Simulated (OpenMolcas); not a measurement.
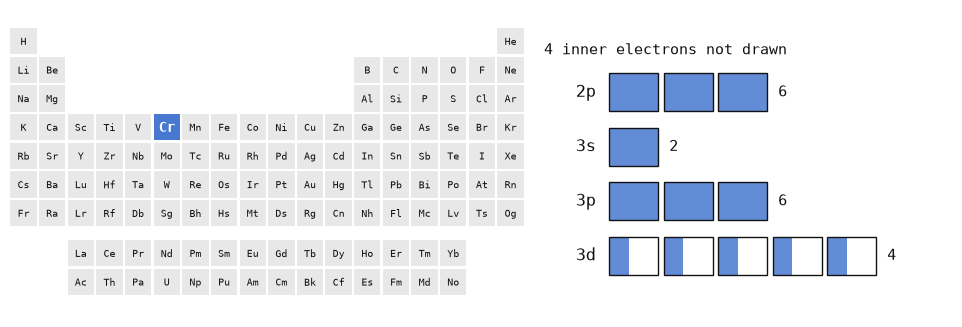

Fig. 1: Left, the place of chromium in the periodic table; right, the outer shells of the leading configuration of the lowest level: a box for each of the 2l + 1 orbitals, shaded by the share of the shell that is filled, with the electron count at the right.

Multiconfigurational calculation: Cr²⁺ (part 1 of 2)

- system: Cr²⁺, among 6 point charges of −1.5 e at 2.04 Å, tetragonal octahedron (D4h), axial distortion 1.1, whose field is part of the energies.
- method: state-averaged CASSCF, active space 4 electrons in the shell 3d, basis ANO-RCC-VDZP, DKH2 scalar Hamiltonian, spin-orbit coupling by RASSI with atomic mean-field integrals (OpenMolcas)

Summary:

- outcome: converged
- energy of the lowest spin-free term: −1053.41236 hartree
- energy of the lowest spin-orbit level: −1053.41248 hartree
- largest spread among components of a term: 0.0 cm⁻¹
- hardware: 1 thread of Arm Neoverse V2, 24 GiB of memory available, shared host
- wall time: 20 s

Notes:

Without dynamic correlation the splittings between terms come out too large, often by 20 to 50 %. To bear in mind: point charges lack covalency, field too small at true ligand charges; small active space favours high spin, ground spin may be wrong.

Input file:
```
&GATEWAY
Coord
1

Cr 0.0 0.0 0.0
Basis=ANO-RCC-VDZP
Group=XYZ
NoMove
AngMom=0.0 0.0 0.0
AMFI
XField
3 Angstrom 0
2.040000 0.000000 0.000000 -1.500000
0.000000 2.040000 0.000000 -1.500000
0.000000 0.000000 2.244000 -1.500000
&SEWARD
&RASSCF
FileOrb=start.orb
Symmetry=1
Spin=5
nActEl=4 0 0
Inactive=3 6
Ras2=5 0
CIRoot=5 5 1
SDav=5
CIMx=300
Iter=120 100
PrWF=0.3
OrbListing=Nothing
MaxOrb=0
>>> COPY $Project.JobIph JOB001
&RASSCF
FileOrb=start.orb
Symmetry=1
Spin=3
nActEl=4 0 0
Inactive=3 6
Ras2=5 0
CIRoot=45 45 1
SDav=45
CIMx=300
Iter=120 100
PrWF=0.3
OrbListing=Nothing
MaxOrb=0
>>> COPY $Project.JobIph JOB002
&RASSCF
FileOrb=start.orb
Symmetry=1
Spin=1
nActEl=4 0 0
Inactive=3 6
Ras2=5 0
CIRoot=50 50 1
SDav=50
CIMx=300
Iter=120 100
PrWF=0.3
OrbListing=Nothing
MaxOrb=0
>>> COPY $Project.JobIph JOB003
&RASSI
NrOfJobIphs=3 5 45 50
1 2 3 4 5
1 2 3 4 5 6 7 8 9 10 11 12 13 14 15 16 17 18 19 20 21 22 23 24 25 26 27
28 29 30 31 32 33 34 35 36 37 38 39 40 41 42 43 44 45
1 2 3 4 5 6 7 8 9 10 11 12 13 14 15 16 17 18 19 20 21 22 23 24 25 26 27
28 29 30 31 32 33 34 35 36 37 38 39 40 41 42 43 44 45 46 47 48 49 50
IphNames
JOB001
JOB002
JOB003
EJob
SpinOrbit
DIPRint=1.0
SOCoupling=1000.0
Subsets=2
Property=9
'ANGMOM' 1 'ANGMOM' 2 'ANGMOM' 3 'MLTPL  1' 1 'MLTPL  1' 2 'MLTPL  1' 3
'AMFI' 1 'AMFI' 2 'AMFI' 3
SOProperty=3
'ANGMOM' 1 'ANGMOM' 2 'ANGMOM' 3
```

The file start.orb holds starting orbitals from an earlier step. A driver script formed the levels outside the program, from RASSI's spin-orbit matrix and the active-space energies, averaged over the components of each term or state.

Launched with:
```bash
OMP_NUM_THREADS=1 MOLCAS_MEM=1689 MOLCAS_PROJECT=a pymolcas a.inp > a.log  # once for each step of the input, in one work folder
```

The program's output (extracts):
```
--- SEWARD ---
Basis set label: CR.ANO-RCC...5S4P2D1F.

      Electronic valence basis set:
      ------------------
      Associated Effective Charge  24.000000 au
      Associated Actual Charge     24.000000 au
      Nuclear Model: Point charge

      Shell  nPrim  nBasis  Cartesian Spherical Contaminant
         s      21       5        X
         p      15       4        X
         d      10       2                 X
         f       6       1                 X
                  Relativistic Douglas-Kroll-Hess integrals:
                    - DKH order of Hamiltonian: 2
                    - DKH order of Properties : 0
                  Atomic mean-field integrals
--- RASSCF ---
Wave function specifications:
      -----------------------------

      Number of closed shell electrons          18
      Number of electrons in active shells       4
      Max number of holes in RAS1 space          0
      Max nr of electrons in RAS3 space          0
      Number of inactive orbitals                9
      Number of active orbitals                  5
      Number of secondary orbitals              20
      Spin quantum number                      2.0
      State symmetry                             1
Orbital specifications:
      -----------------------

      Symmetry species                           1   2
                                                ag  au
      Frozen orbitals                            0   0
      Inactive orbitals                          3   6
      Active orbitals                            5   0
      RAS1 orbitals                              0   0
      RAS2 orbitals                              5   0
      RAS3 orbitals                              0   0
      Secondary orbitals                         7  13
      Deleted orbitals                           0   0
      Number of basis functions                 15  19
      Number of CSFs                             5
      Number of root(s) required                 5
      Iter CI   SX   CI       RASSCF       Energy    max ROT     max BLB   max BLB  Level Ln srch  Step   QN
          iter iter root      energy       change     param      element    value   shift minimum  type update
 Nr of preliminary CI iterations:   1
      Total energies have been shifted. Add                -1000.00 au
        1   1    6    0   -53.32432434    0.00E+00   1.25E-01*   4  10 2 -1.70E-01*  0.35   0.00    SX    NO
        2   1    7    0   -53.38200152   -5.77E-02*  3.24E-02    6  12 2  1.41E-01*  0.52   0.00    SX    NO
        3   1    6    0   -53.39113217   -9.13E-03* -1.78E-02    4  10 2 -3.35E-02*  0.45   0.00    SX    NO
        4   1    6    0   -53.39233364   -1.20E-03* -5.34E-03    6  12 2  1.89E-02*  0.48   0.00    SX    NO
        5   1    6    0   -53.39253482   -2.01E-04*  1.91E-03    4  10 2 -6.00E-03*  0.47   0.75    QN   YES
        6   1    5    0   -53.39257199   -3.72E-05* -2.19E-03    6   9 1 -7.69E-04*  0.47   1.14    QN   YES
        7   1    5    0   -53.39257543   -3.44E-06* -1.34E-03    6   9 1 -3.88E-04*  0.47   1.61    LS   YES
        8   1    5    0   -53.39257601   -5.81E-07* -5.72E-04    6  12 2  4.18E-04*  0.47   1.00    QN   YES
        9   1    4    0   -53.39257641   -4.00E-07*  2.87E-04    8  15 1 -1.32E-04*  0.47   1.40    QN   YES
       10   1    4    0   -53.39257647   -5.34E-08* -3.08E-05    6  12 2 -3.12E-05   0.47   1.10    QN   YES
       11   1    3    0   -53.39257647   -2.20E-09   6.13E-06    6  12 2 -8.45E-06   0.47   1.27    QN   YES
      Convergence after 11 iterations
       12   1    3    0   -53.39257647   -1.62E-10   6.13E-06    5  12 1  8.14E-07   0.47   1.27    QN   YES
      Natural orbitals and occupation numbers for root  1
      sym 1:   1.000000   1.000000   1.000000   1.000000   0.000000
      Natural orbitals and occupation numbers for root  2
      sym 1:   1.000000   1.000000   0.000000   1.000000   1.000000
      Natural orbitals and occupation numbers for root  3
      sym 1:   0.000000   1.000000   1.000000   1.000000   1.000000
::    RASSCF root number  1 Total energy:  -1053.41235758
::    RASSCF root number  2 Total energy:  -1053.39740452
::    RASSCF root number  3 Total energy:  -1053.38973992
::    RASSCF root number  4 Total energy:  -1053.38169016
::    RASSCF root number  5 Total energy:  -1053.38169016
--- RASSCF ---
Wave function specifications:
      -----------------------------

      Number of closed shell electrons          18
      Number of electrons in active shells       4
      Max number of holes in RAS1 space          0
      Max nr of electrons in RAS3 space          0
      Number of inactive orbitals                9
      Number of active orbitals                  5
      Number of secondary orbitals              20
      Spin quantum number                      1.0
      State symmetry                             1
Orbital specifications:
      -----------------------

      Symmetry species                           1   2
                                                ag  au
      Frozen orbitals                            0   0
      Inactive orbitals                          3   6
      Active orbitals                            5   0
      RAS1 orbitals                              0   0
      RAS2 orbitals                              5   0
      RAS3 orbitals                              0   0
      Secondary orbitals                         7  13
      Deleted orbitals                           0   0
      Number of basis functions                 15  19
      Number of CSFs                            45
      Number of root(s) required                45
      Iter CI   SX   CI       RASSCF       Energy    max ROT     max BLB   max BLB  Level Ln srch  Step   QN
          iter iter root      energy       change     param      element    value   shift minimum  type update
 Nr of preliminary CI iterations:   1
      Total energies have been shifted. Add                -1000.00 au
        1   1    5    0   -53.25688361    0.00E+00  -1.42E-02    6  13 1 -1.69E-02*  0.46   0.00    SX    NO
        2   1    6    0   -53.25810386   -1.22E-03* -1.85E-03    4  12 2 -1.85E-02*  0.44   0.00    SX    NO
        3   1    6    0   -53.25825849   -1.55E-04*  2.06E-03    7  14 1 -2.43E-03*  0.44   0.00    SX    NO
        4   1    6    0   -53.25828150   -2.30E-05* -8.67E-04    6  10 2 -2.67E-03*  0.44   0.00    SX    NO
        5   1    5    0   -53.25828552   -4.02E-06*  6.37E-04    4  12 2  6.14E-04*  0.44   0.81    QN   YES
        6   1    4    0   -53.25828646   -9.40E-07*  7.74E-04    6   9 1 -1.78E-04*  0.44   1.45    QN   YES
        7   1    4    0   -53.25828671   -2.47E-07* -3.65E-04    6   9 1 -6.57E-05   0.44   1.28    QN   YES
        8   1    4    0   -53.25828675   -4.21E-08* -1.05E-04    7  14 1  3.00E-05   0.44   1.34    QN   YES
        9   1    3    0   -53.25828675   -6.06E-09   5.15E-06    4   9 2 -6.87E-06   0.44   1.13    QN   YES
      Convergence after  9 iterations
       10   1    3    0   -53.25828675   -2.03E-10   5.15E-06    4   9 2 -1.21E-06   0.44   1.13    QN   YES
      Natural orbitals and occupation numbers for root  1
      sym 1:   0.970035   1.019600   0.094804   1.832611   0.082950
      Natural orbitals and occupation numbers for root  2
      sym 1:   0.970035   1.019600   0.094804   1.832611   0.082950
      Natural orbitals and occupation numbers for root  3
      sym 1:   1.607164   0.998620   0.365930   0.998620   0.029667
::    RASSCF root number  1 Total energy:  -1053.33131317
::    RASSCF root number  2 Total energy:  -1053.33131317
::    RASSCF root number  3 Total energy:  -1053.32720306
::    RASSCF root number  4 Total energy:  -1053.31993835
::    RASSCF root number  5 Total energy:  -1053.31421996
::    RASSCF root number  6 Total energy:  -1053.31367310
::    RASSCF root number  7 Total energy:  -1053.31150530
::    RASSCF root number  8 Total energy:  -1053.31150530
::    RASSCF root number  9 Total energy:  -1053.31050833
::    RASSCF root number 10 Total energy:  -1053.31050833
::    RASSCF root number 11 Total energy:  -1053.30755497
::    RASSCF root number 12 Total energy:  -1053.30287160
::    RASSCF root number 13 Total energy:  -1053.29681723
::    RASSCF root number 14 Total energy:  -1053.29536860
::    RASSCF root number 15 Total energy:  -1053.29351873
::    RASSCF root number 16 Total energy:  -1053.29311779
::    RASSCF root number 17 Total energy:  -1053.29311779
::    RASSCF root number 18 Total energy:  -1053.28656642
::    RASSCF root number 19 Total energy:  -1053.28655053
::    RASSCF root number 20 Total energy:  -1053.28655053
::    RASSCF root number 21 Total energy:  -1053.28416901
::    RASSCF root number 22 Total energy:  -1053.28416901
::    RASSCF root number 23 Total energy:  -1053.28342907
::    RASSCF root number 24 Total energy:  -1053.27562409
::    RASSCF root number 25 Total energy:  -1053.27141192
::    RASSCF root number 26 Total energy:  -1053.27068166
::    RASSCF root number 27 Total energy:  -1053.27068166
::    RASSCF root number 28 Total energy:  -1053.26628241
::    RASSCF root number 29 Total energy:  -1053.26255276
::    RASSCF root number 30 Total energy:  -1053.26255276
--- RASSCF ---
Wave function specifications:
      -----------------------------

      Number of closed shell electrons          18
      Number of electrons in active shells       4
      Max number of holes in RAS1 space          0
      Max nr of electrons in RAS3 space          0
      Number of inactive orbitals                9
      Number of active orbitals                  5
      Number of secondary orbitals              20
      Spin quantum number                      0.0
      State symmetry                             1
Orbital specifications:
      -----------------------

      Symmetry species                           1   2
                                                ag  au
      Frozen orbitals                            0   0
      Inactive orbitals                          3   6
      Active orbitals                            5   0
      RAS1 orbitals                              0   0
      RAS2 orbitals                              5   0
      RAS3 orbitals                              0   0
      Secondary orbitals                         7  13
      Deleted orbitals                           0   0
      Number of basis functions                 15  19
      Number of CSFs                            50
      Number of root(s) required                50
      Iter CI   SX   CI       RASSCF       Energy    max ROT     max BLB   max BLB  Level Ln srch  Step   QN
          iter iter root      energy       change     param      element    value   shift minimum  type update
 Nr of preliminary CI iterations:   1
      Total energies have been shifted. Add                -1000.00 au
        1   1    5    0   -53.19183541    0.00E+00  -6.98E-03    8  15 1 -8.97E-03*  0.44   0.00    SX    NO
        2   1    6    0   -53.19212938   -2.94E-04*  1.02E-03    4  12 2 -9.28E-03*  0.43   0.00    SX    NO
        3   1    6    0   -53.19216818   -3.88E-05*  1.05E-03    4  12 2  1.35E-03*  0.43   0.00    SX    NO
        4   1    5    0   -53.19217452   -6.34E-06* -4.94E-04    4  12 2 -1.40E-03*  0.43   0.00    SX    NO
        5   1    5    0   -53.19217582   -1.30E-06*  3.92E-04    4  12 2  3.69E-04*  0.43   0.82    QN   YES
        6   1    5    0   -53.19217620   -3.78E-07*  2.83E-04    6   9 1 -1.07E-04*  0.43   1.72    LS   YES
        7   1    5    0   -53.19217628   -8.06E-08*  3.13E-04    4  12 2 -1.17E-04*  0.43   1.00    QN   YES
        8   1    4    0   -53.19217636   -8.14E-08*  2.06E-04    7  14 1  3.74E-05   0.43   1.66    LS   YES
        9   1    3    0   -53.19217638   -1.53E-08* -1.66E-05    4  12 2  6.63E-05   0.43   1.00    QN   YES
       10   1    3    0   -53.19217638   -4.50E-09  -6.39E-06    3  10 1  1.78E-05   0.43   1.38    QN   YES
      Convergence after 10 iterations
       11   1    3    0   -53.19217638   -3.72E-10  -6.39E-06    4   9 2 -3.20E-07   0.43   1.38    QN   YES
      Natural orbitals and occupation numbers for root  1
      sym 1:   0.194388   1.718979   0.098517   1.011291   0.976825
      Natural orbitals and occupation numbers for root  2
      sym 1:   1.011291   0.976825   0.194388   1.718979   0.098517
      Natural orbitals and occupation numbers for root  3
      sym 1:   0.256547   1.425370   0.167087   1.425370   0.725627
::    RASSCF root number  1 Total energy:  -1053.28827400
::    RASSCF root number  2 Total energy:  -1053.28827400
::    RASSCF root number  3 Total energy:  -1053.28735635
::    RASSCF root number  4 Total energy:  -1053.28346534
::    RASSCF root number  5 Total energy:  -1053.28237014
::    RASSCF root number  6 Total energy:  -1053.27252190
::    RASSCF root number  7 Total energy:  -1053.27252190
::    RASSCF root number  8 Total energy:  -1053.27206634
::    RASSCF root number  9 Total energy:  -1053.26988573
::    RASSCF root number 10 Total energy:  -1053.26783815
::    RASSCF root number 11 Total energy:  -1053.26619795
::    RASSCF root number 12 Total energy:  -1053.26549233
::    RASSCF root number 13 Total energy:  -1053.26549233
::    RASSCF root number 14 Total energy:  -1053.25313008
::    RASSCF root number 15 Total energy:  -1053.25291907
::    RASSCF root number 16 Total energy:  -1053.25025479
::    RASSCF root number 17 Total energy:  -1053.25025479
::    RASSCF root number 18 Total energy:  -1053.24781482
::    RASSCF root number 19 Total energy:  -1053.24238001
::    RASSCF root number 20 Total energy:  -1053.23285981
::    RASSCF root number 21 Total energy:  -1053.23250622
::    RASSCF root number 22 Total energy:  -1053.22877714
::    RASSCF root number 23 Total energy:  -1053.22877714
::    RASSCF root number 24 Total energy:  -1053.22812295
::    RASSCF root number 25 Total energy:  -1053.21247310
::    RASSCF root number 26 Total energy:  -1053.21247310
::    RASSCF root number 27 Total energy:  -1053.21213309
::    RASSCF root number 28 Total energy:  -1053.20623925
::    RASSCF root number 29 Total energy:  -1053.20075585
::    RASSCF root number 30 Total energy:  -1053.20068629
```

(Continued in part 2.)
